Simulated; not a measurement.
# EuMg2Bi2: parallel and opposed starts

Aim: find out whether EuMg2Bi2 carries moments, and which collinear order costs least.

Program: an electronic-structure code. Level of theory: PBE with U = 6 eV on Eu f; plane-wave spin-polarised DFT, collinear, PAW, self-consistent single point; PAW set soft_1. Results are calculated unless marked as measured.

In doubt: couplings from runs with rigid moments are approximate, which bears on exchange couplings and what follows from them.

## Step 1: Starting point

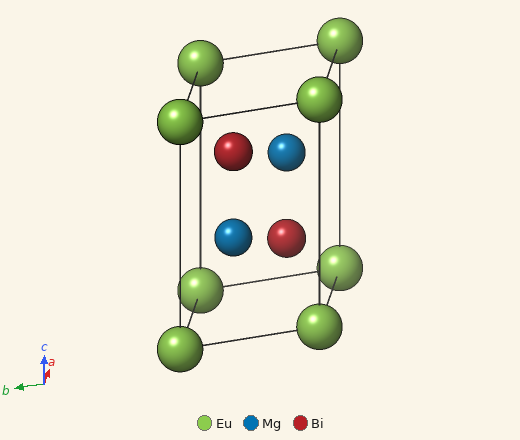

Start, viewed from a free direction; europium green, magnesium blue, bismuth red. Some periodic images of atoms are drawn too.

## Step 2: Run 1 (ferro +)

A self-consistent run from these starting moments shows which magnetic state they lead to.

All moments start parallel, the simplest order.

input.yaml

```yaml
crystal:
  lattice:
    - [4.7716, 0.0, 0.0]
    - [-2.3858, 4.1323268167, 0.0]
    - [0.0, 0.0, 7.8365]
  atoms:
    - { symbol: Eu, position: [0.0, 0.0, 0.0], spin: 7.0 }
    - { symbol: Mg, position: [0.6666666667, 0.3333333333, 0.6276] }
    - { symbol: Mg, position: [0.3333333333, 0.6666666667, 0.3724] }
    - { symbol: Bi, position: [0.6666666667, 0.3333333333, 0.24992] }
    - { symbol: Bi, position: [0.3333333333, 0.6666666667, 0.75008] }
magnetization:
  spin_polarized: true
kpoints:
  mp_grid: { grid: [8, 8, 4] }
hamiltonian:
  xc: pbe
  hubbard:
    sites: [{ species: Eu, l: f, u_eff: 6.0 }]
    projectors: ortho-atomic
  pseudopotentials: { kind: paw, paw: { folder: soft_1 } }
scf:
  occupations: { method: fermi_dirac, width: 0.05 }
  lower_state_search: "off"
checkpoint:
  write: ground.run
  compress: false
  write_wavefunctions: false
  write_every: 100000
output:
  write_density: true
  write_potential: true
  elf: true
  volumetric_format: npy
```

Launch:

```bash
dft run input.yaml --threads 4 --pin off --max-ram 8192MiB --backend cpu --events-out ev --progress --plain --runs-dir out
```

Numbers of over 12 decimals in the logs are rounded to 6 here.

Log:

```text
Engine: dft, x86_64-unknown-linux-gnu
Pseudopotentials: kind: paw
Pseudopotential: Eu, paw, valence charge 17, recommended cutoff 420 eV (normal), soft_1/Eu.paw
Pseudopotential: Mg, paw, valence charge 10, recommended cutoff 420 eV (normal), soft_1/Mg.paw
Pseudopotential: Bi, paw, valence charge 15, recommended cutoff 420 eV (normal), soft_1/Bi.paw
Functional definition: PBE
  parameter kappa = 0.804
  parameter beta = 0.066725
  exchange = pbe_x(kappa = kappa, mu = beta*pi^2/3)
  correlation = pbe_c(beta = beta)
Crystal: 5 atoms, lattice volume = 154.519 Å³
Basis set: ecut = 420 eV, 3009 PW (Γ)
Bands: 45, of which v1, the nominal top of the filled ones, is band 34 counted from 1 (33 counted from 0)
Symmetry: 12 space group operations
Space group: P-3m1 (ITA 164), of the structure as read, at distance tolerance 5.4e-5 Å
Magnetic group: BNS 164.85 (UNI 1315), of the structure as read, at distance tolerance 5.4e-5 Å
k-points: 35 of 256
Non-local potential: Eu, projectors of the file, l = 0: 3, l = 1: 2, l = 2: 2, l = 3: 3
Non-local potential: Mg, projectors of the file, l = 0: 3, l = 1: 2, l = 2: 1
Non-local potential: Bi, projectors of the file, l = 0: 2, l = 1: 2, l = 2: 2, l = 3: 1
PAW form: soft (Blöchl's): semilocal exchange-correlation on the pseudo side does not see the compensation charge
PAW one-centre angular grid: Eu, 590 points (default); XC on 64 Gauss nodes
PAW one-centre angular grid: Mg, 110 points (default); XC on 64 Gauss nodes
PAW one-centre angular grid: Bi, 590 points (default); XC on 64 Gauss nodes
Initial density: superposition of atomic densities (chi_scale 0.1, normalization cell)
Starting moments: Σ|m| = 7 μB on 1 of 5 sites
Initial wavefunctions: pseudopotential atomic-orbital guess
Functional: x = pbe(κ = 0.804, μ = 0.219515), c = pbe(β = 0.066725)
SCF iter   1: F=—  HF=-37414.209956 eV  |F-HF|=—  |Δ(HF+E_count)|=         —  Δρ=1.50e-1 (↑1.50e-1 ↓1.10e-1)  dr2=4.83e0  dr2_m=2.37e1  M=7.002 μB ∫|m|=7.652 μB  β_m=1.00  ethr=3.10e-3  ⟨swp⟩=7.9  Hψ=13547  notcnv=0
preconditioner: auto → Resta (q_TF=auto, 2.374 Å⁻¹)  ε∞=4.5  [insulator: Δε(μ)=0.250 eV  Ē_g=7.709 eV  σ=0.050 eV  W_gap=0.84  n_scr=34 (ndim 8)  ℏωp=14.3 eV  f_vac=0.007  D(μ)=0.06/eV (n_scr^D=0)  ε∞_Penn≈4.5]
spin=Collinear: Resta preconditioning applied to the charge; magnetization (m = ρ↑ − ρ↓) channel mixes plain (no charge-response kernel on spin).
SCF iter   2: F=—  HF=-37407.423945 eV  |F-HF|=—  |Δ(HF+E_count)|=    6.79e0  Δρ=2.70e-2 (↑2.70e-2 ↓1.28e-2)  dr2=1.32e0  dr2_m=4.29e-1  M=7.000 μB ∫|m|=7.380 μB  β_m=1.00  ethr=3.10e-3  ⟨swp⟩=3.1  Hψ=7460  notcnv=0  defer=288
SCF iter   3: F=—  HF=-37409.824839 eV  |F-HF|=—  |Δ(HF+E_count)|=    2.40e0  Δρ=6.76e-3 (↑6.76e-3 ↓4.72e-3)  dr2=2.77e-1  dr2_m=5.84e-3  M=7.000 μB ∫|m|=7.275 μB  β_m=1.00  ethr=1.98e-3  ⟨swp⟩=3.3  Hψ=5900  notcnv=0  defer=294
SCF iter   4: F=—  HF=-37412.577315 eV  |F-HF|=—  |Δ(HF+E_count)|=    2.75e0  Δρ=3.35e-3 (↑3.35e-3 ↓2.43e-3)  dr2=4.78e-2  dr2_m=7.78e-3  M=7.000 μB ∫|m|=7.235 μB  β_m=0.30  ethr=4.13e-4  ⟨swp⟩=3.6  Hψ=5993  notcnv=0  defer=293
SCF iter   5: F=—  HF=-37414.336927 eV  |F-HF|=—  |Δ(HF+E_count)|=    1.76e0  Δρ=3.36e-3 (↑9.78e-4 ↓3.36e-3)  dr2=9.72e-3  dr2_m=5.88e-3  M=7.000 μB ∫|m|=7.236 μB  β_m=0.30  ethr=7.14e-5  ⟨swp⟩=3.0  Hψ=6282  notcnv=0  defer=294
Mixer restart at iter 5: flushing history
spin-set hold released at iteration 5 (site moments contracting): the magnetisation degrees of freedom join the quasi-Newton model from the next iteration; the mixer history was flushed
SCF iter   6: F=—  HF=-37414.920376 eV  |F-HF|=—  |Δ(HF+E_count)|=   5.83e-1  Δρ=3.16e-3 (↑1.90e-3 ↓3.16e-3)  dr2=3.06e-3  dr2_m=8.69e-3  M=7.000 μB ∫|m|=7.227 μB  β_m=0.60  ethr=1.45e-5  ⟨swp⟩=2.5  Hψ=5608  notcnv=0  defer=294
SCF iter   7: F=—  HF=-37415.657272 eV  |F-HF|=—  |Δ(HF+E_count)|=   7.37e-1  Δρ=1.26e-3 (↑5.85e-4 ↓1.26e-3)  dr2=6.86e-4  dr2_m=1.14e-3  M=7.000 μB ∫|m|=7.220 μB  β_m=0.62  ethr=4.57e-6  ⟨swp⟩=3.5  Hψ=6790  notcnv=0  defer=289
SCF iter   8: F=—  HF=-37415.662223 eV  |F-HF|=—  |Δ(HF+E_count)|=   4.95e-3  Δρ=9.27e-4 (↑9.27e-4 ↓4.56e-4)  dr2=4.85e-4  dr2_m=6.47e-4  M=7.000 μB ∫|m|=7.218 μB  β_m=0.69  ethr=1.02e-6  ⟨swp⟩=2.5  Hψ=5024  notcnv=0  defer=286
SCF iter   9: F=—  HF=-37415.662333 eV  |F-HF|=—  |Δ(HF+E_count)|=   1.10e-4  Δρ=1.53e-4 (↑1.06e-4 ↓1.53e-4)  dr2=3.01e-5  dr2_m=2.08e-5  M=7.000 μB ∫|m|=7.220 μB  β_m=0.76  ethr=7.24e-7  ⟨swp⟩=2.0  Hψ=4367  notcnv=0  defer=286
SCF iter  10: F=—  HF=-37415.662363 eV  |F-HF|=—  |Δ(HF+E_count)|=   3.02e-5  Δρ=4.18e-5 (↑2.67e-5 ↓4.18e-5)  dr2=8.62e-6  dr2_m=8.87e-7  M=7.000 μB ∫|m|=7.220 μB  β_m=0.88  ethr=4.49e-8  ⟨swp⟩=2.0  Hψ=4958  notcnv=0  defer=286
SCF iter  11: F=—  HF=-37415.662374 eV  |F-HF|=—  |Δ(HF+E_count)|=   1.05e-5  Δρ=8.40e-6 (↑8.40e-6 ↓7.91e-6)  dr2=9.01e-7  dr2_m=1.81e-8  M=7.000 μB ∫|m|=7.220 μB  β_m=0.92  ethr=1.29e-8  ⟨swp⟩=2.0  Hψ=4173  notcnv=0  defer=286
SCF iter  12: F=-37415.662375 eV  HF=-37415.662375 eV  |F-HF|=6.30e-8  |Δ(HF+E_count)|=   1.19e-6  Δρ=2.90e-6 (↑2.16e-6 ↓2.90e-6)  dr2=7.86e-8  dr2_m=1.16e-9  M=7.000 μB ∫|m|=7.220 μB  ethr=1.49e-10  ⟨swp⟩=14.6  Hψ=16663  notcnv=0
SCF 1 converged in 12 iterations: F = -37415.662375 eV  dr2 = 7.86e-8
  greatest PAW one-centre occupation: 1.001 electrons in one spin orbital (limit 2), on the Eu atom at site 0 (counted from 0), in its partial waves of l = 0
SCF converged after 12 iterations
Magnetization: 7.0000 μB (37.0000 up, 30.0000 down)
Absolute magnetization: 7.2219 μB (∫|ρ↑−ρ↓|, with the PAW one-centre terms)
Spin contamination: 0.0137 ħ² per cell (⟨S²⟩ above its minimum at these occupations)
Per-site moments (μB) at R_I (Å): [(6.963965, 1.394293), (-0.010011, 1.203386), (-0.010011, 1.203386), (-0.020280, 1.203386), (-0.020280, 1.203386)]
Free energy (F): -37415.662375 eV
Harris-Foulkes:  -37415.662375 eV  (|F-HF|=6.30e-8)
Internal energy: -37415.662215 eV  (E = F + TS)
E sigma→0 (E₀):  -37415.662295 eV
Entropy (-TS):   -0.000160 eV (-0.032 meV/atom)
Fermi energy:    8.636155 eV
--- Per-component energies (eV) ---
  E_band       = -971.598989
  E_kinetic    = 945.508371
  E_local      = -8601.288234  (includes V_loc(G=0)·N_el)
  E_nonlocal   = 1889.109502
  E_hartree    = 3177.641325
  E_xc         = -499.497346
  E_vxc        = -498.206248  (∫ρ·V_xc dr)
  E_hubbard    = 0.104314  (on-site DFT+U / exact-exchange correction)
  E_vhub       = -20.730341  (the Hubbard potential's part of the band-sum identity)
  E_paw        = -28405.826567  (= ΣΔE_a)
  E_vpaw       = -1041.272227  (= ΣTr[D̂ρ^β])
  E_aug_tail   = 0.000107  (compensation charges beyond the density's cutoff)
  E_ewald      = -5921.413687
  E_smearing   = -0.000160  (= −TS)
  E_closure    = 0.000000  (closes the sum)
  Σ components = -37415.662375   (vs F -37415.662375, Δ=0.00e0)
--- Band table (eV; the first three rows and the last of 70) ---
  k-point 0 ↑: bands = [... 30 lower, 6.3298, 6.3664, 7.0376, 7.0376, 8.4365, 8.4365, 8.4771, 8.7952, ... 7 higher]
  k-point 1 ↑: bands = [... 30 lower, 6.3304, 6.3665, 7.1350, 7.1524, 7.1524, 8.1906, 8.1906, 9.2808, ... 7 higher]
  k-point 2 ↑: bands = [... 30 lower, 6.3310, 6.3665, 6.4745, 7.3256, 7.3256, 7.9088, 7.9088, 9.2438, ... 7 higher]
  k-point 34 ↓: bands = [... 30 lower, 10.0654, 10.2785, 11.4186, 11.8763, 12.4016, 12.4125, 12.9242, 13.3907, ... 7 higher]
Occupation matrices written to <dir>
```

The job ended after 3.5 s (4 threads of AMD EPYC 9R45, shared host; peak memory 0.81 GiB).

Site moment by atom:

| atom | site moment (μB) |
| --- | --- |
| Eu1 | 6.96 |
| Mg2 | -0.01 |
| Mg3 | -0.01 |
| Bi4 | -0.02 |
| Bi5 | -0.02 |

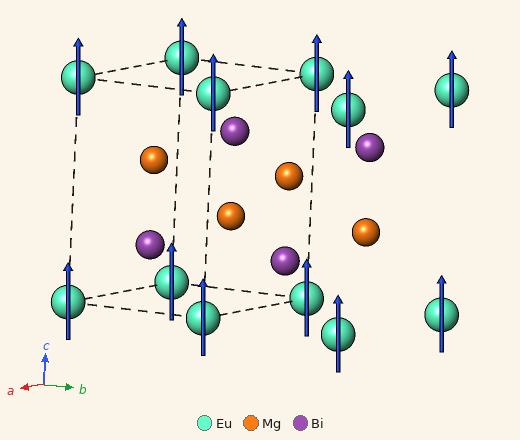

Site moment as arrows, the longest 6.96 μB. Up and down stand for the sign. Arrows give size and sign along the axis of quantisation, drawn up and down the page. 1×2×1 cells are drawn. Some periodic images of atoms are drawn too.

The run ends ferromagnetic, with moments up to 6.96 μB.

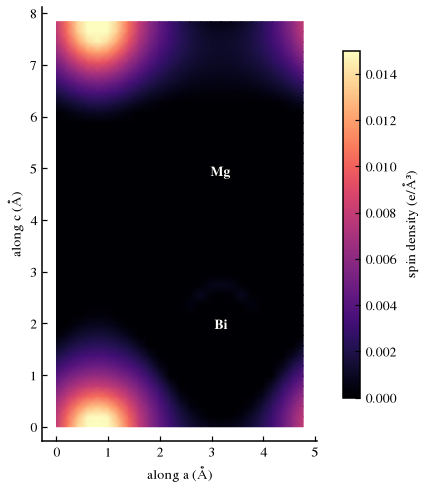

Spin density in the ac plane at fractional y = 0.333, with atoms of Mg and Bi within 0.2 Å of it.

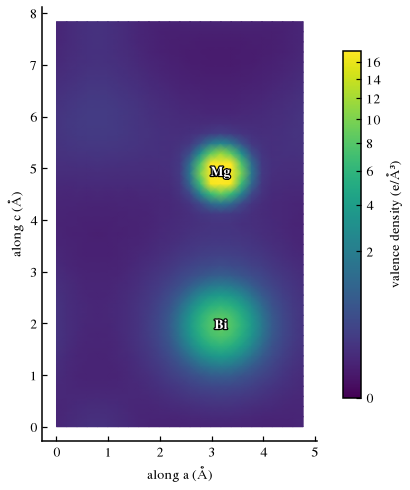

Valence density in the ac plane at fractional y = 0.333, with atoms of Mg and Bi within 0.2 Å of it. It is the smooth field of the valence electrons, not physical close to the nuclei. The colour scale is stretched toward low values.

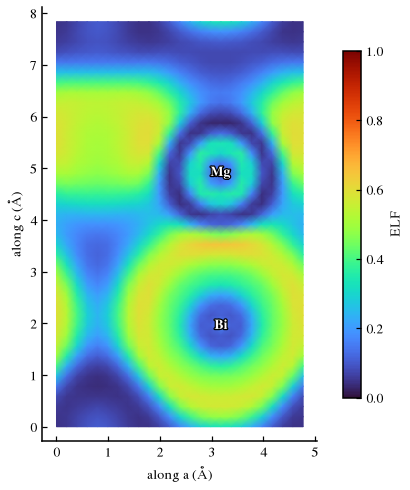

ELF in the ac plane at fractional y = 0.333, with atoms of Mg and Bi within 0.2 Å of it. It is the smooth field of the valence electrons, not physical close to the nuclei.

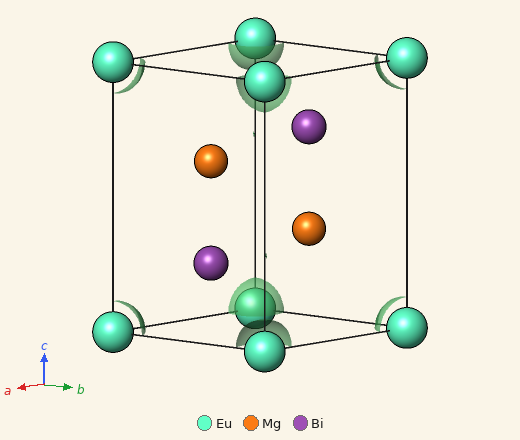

Surface of ELF = 0.68.

## Step 3: Start 2: antiferro q=(0,1/2,0) +−

Wavevectors q are in fractions of the reciprocal vectors of the first cell as typed.

Opposed moments come next; the k mesh has the same density, so that energies compare.

This order needs a doubled cell of 10 atoms.

input.yaml, the sections that differ from step 2:

```yaml
crystal:
  lattice:
    - [4.7716, 0.0, 0.0]
    - [-4.7716, 8.2646536334, 0.0]
    - [0.0, 0.0, 7.8365]
  atoms:
    - { symbol: Eu, position: [0.0, 0.0, 0.0], spin: 7.0 }
    - { symbol: Eu, position: [0.0, 0.5, 0.0], spin: -7.0 }
    - { symbol: Mg, position: [0.6666666667, 0.1666666666, 0.6276] }
    - { symbol: Mg, position: [0.6666666667, 0.6666666666, 0.6276] }
    - { symbol: Mg, position: [0.3333333333, 0.3333333334, 0.3724] }
    - { symbol: Mg, position: [0.3333333333, 0.8333333333, 0.3724] }
    - { symbol: Bi, position: [0.6666666667, 0.1666666666, 0.24992] }
    - { symbol: Bi, position: [0.6666666667, 0.6666666666, 0.24992] }
    - { symbol: Bi, position: [0.3333333333, 0.3333333334, 0.75008] }
    - { symbol: Bi, position: [0.3333333333, 0.8333333333, 0.75008] }
kpoints:
  mp_grid: { grid: [8, 4, 4] }
# magnetization, hamiltonian, scf, checkpoint: as in step 2
# output: removed
```

Log:

```text
[...]
Crystal: 10 atoms, lattice volume = 309.037 Å³
Basis set: ecut = 420 eV, 6023 PW (Γ)
Bands: 89, of which v1, the nominal top of the filled ones, is band 67 counted from 1 (66 counted from 0)
Symmetry: 4 space group operations
[...]
k-points: 46 of 128
[...]
Starting moments: Σ|m| = 14 μB on 2 of 10 sites
Starting magnetic order: antiferromagnet; a translation exchanges its spin sublattices: spin-degenerate at every k-point
[...]
WARN: the translation (0, 0.5, 0) carries every atom to within crystal.symmetry.tolerance of an atom of its element with the starting moment reversed, but both spin channels are solved: site 4 translated lies 7.07e-11 (fractional; 4.13e-10 Å) from site 5 (counted from 0 in this solve's list of atoms, which can differ from the deck's where the deck declares a space group, asks for a supercell or sets defects), and one [...]
SCF iter   1: F=—  HF=-74828.520384 eV  |F-HF|=—  |Δ(HF+E_count)|=         —  Δρ=1.31e-1 (↑1.31e-1 ↓1.31e-1)  dr2=9.76e0  dr2_m=4.74e1  M=-0.000 μB ∫|m|=15.132 μB  β_m=1.00  ethr=3.10e-3  ⟨swp⟩=6.1  Hψ=33260  notcnv=0  defer=142
[...]
SCF iter  13: F=-74831.326108 eV  HF=-74831.326108 eV  |F-HF|=1.11e-8  |Δ(HF+E_count)|=   2.03e-7  Δρ=1.97e-6 (↑1.97e-6 ↓1.14e-6)  dr2=2.81e-8  dr2_m=3.39e-9  M=0.000 μB ∫|m|=14.398 μB  ethr=7.46e-11  ⟨swp⟩=3.0  Hψ=20125  notcnv=0
SCF 1 converged in 13 iterations: F = -74831.326108 eV  dr2 = 2.81e-8
[...]
SCF converged after 13 iterations
Magnetization: 0.0000 μB (67.0000 up, 67.0000 down)
Absolute magnetization: 14.3986 μB (∫|ρ↑−ρ↓|, with the PAW one-centre terms)
[...]
Per-site moments (μB) at R_I (Å): [(6.969006, 1.394293), (-6.968995, 1.394293), (0.00476978, 1.203386), (-0.00477018, 1.203386), (-0.00477018, 1.203386), (0.00476978, 1.203386), (-0.00349001, 1.203386), (0.00348931, 1.203386), (0.00348931, 1.203386), (-0.00349001, 1.203386)]
Free energy (F): -74831.326108 eV
[...]
Internal energy: -74831.325953 eV  (E = F + TS)
E sigma→0 (E₀):  -74831.326030 eV
Entropy (-TS):   -0.000155 eV (-0.015 meV/atom)
Fermi energy:    8.632968 eV
[...]
Occupation matrices written to <dir>
```

It took 13 s on 4 threads; peak memory 2.4 GiB; 49 s of CPU time.

Site moment by atom:

| atom | site moment (μB) |
| --- | --- |
| Eu1 | 6.97 |
| Eu2 | -6.97 |
| Mg3 | 0.00 |
| Mg4 | 0.00 |
| Mg5 | 0.00 |
| Mg6 | 0.00 |
| Bi7 | 0.00 |
| Bi8 | 0.00 |
| Bi9 | 0.00 |
| Bi10 | 0.00 |

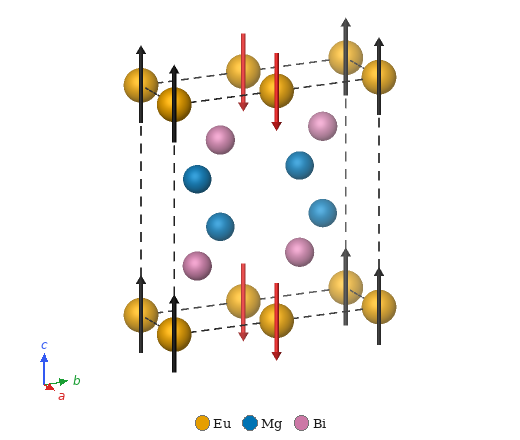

Site moment as arrows, the longest 6.97 μB. Up and down stand for the sign. Arrows give size and sign along the axis of quantisation, drawn up and down the page. The two directions have two colours. Some periodic images of atoms are drawn too.

The run ends antiferromagnetic, with moments up to 6.97 μB, 0.136 meV an atom below the first run in free energy.

## Step 4: Energies of the orders

Lowest of the starts tried; no proof of the ground state. Ranking, by row:

| typed order | final state | order kept | energy over the lowest (meV an atom) | energy (meV a magnetic atom) | largest moment (μB) | net moment (μB a cell) | atoms |
| --- | --- | --- | --- | --- | --- | --- | --- |
| antiferro q=(0,1/2,0) +- | antiferromagnetic | yes | 0 | 0 | 6.969 | 0 | 10 |
| ferro + | ferromagnetic | yes | 0.136 | 0.679 | 6.964 | 7 | 5 |

## Step 5: Outcome

```json
{
 "lowest state found": "antiferromagnetic (typed antiferro q=(0,1/2,0) +−)",
 "largest site moment in that state": "6.97 μB",
 "net moment a cell in that state": "0 μB",
 "next state": "ferromagnetic, 0.679 meV a magnetic atom higher"
}
```

**Reading.** Of the runs that finished, the antiferromagnetic state from the start «antiferro q=(0,1/2,0) +−» lies lowest, with moments up to 6.97 μB, 0.68 meV a magnetic atom below the next, a ferromagnetic state. The two lowest states lie so close that the mesh, the functional or spin–orbit coupling could swap them. The moments on Eu change by no more than 1 % between the orders, so they keep their size. A coupling run on the lowest state with moments reads a negative rotation (-0.69 meV a cell at q = (0.00, 0.00, -0.50) of its cell, a point of a coarse mesh), so another order, collinear or not, may lie lower; for orders in the ranking the self-consistent energies outweigh this reading.

Caveats: Only 2 distinct end states were reached, which is no proof of the ground state: further patterns and wavevectors are not in the ranking. The cell is a database entry; whether it is the phase that this substance takes at low temperature was not checked, so the results belong to this structure alone. The program's own search for lower states was off in the run that this rests on. The 4f shell is half filled, so it carries no orbital moment to first order.

[Logs and program files are shortened in this print: banners, set-up blocks, solver, clock and traceback lines can be left out without a mark of their own.]

[Logs are printed without paths, hosts, clocks, repeated set-up lines and the standing remarks that a program may print on its own settings, such as how far it seeks lower states.]

[Hosts, paths, dates, database ids (printed as entryN), source tags and the programs' standing remarks are cut or masked in the printed files.]

[Where a cell is said to come from a database of computed structures, the database is the Materials Project.]
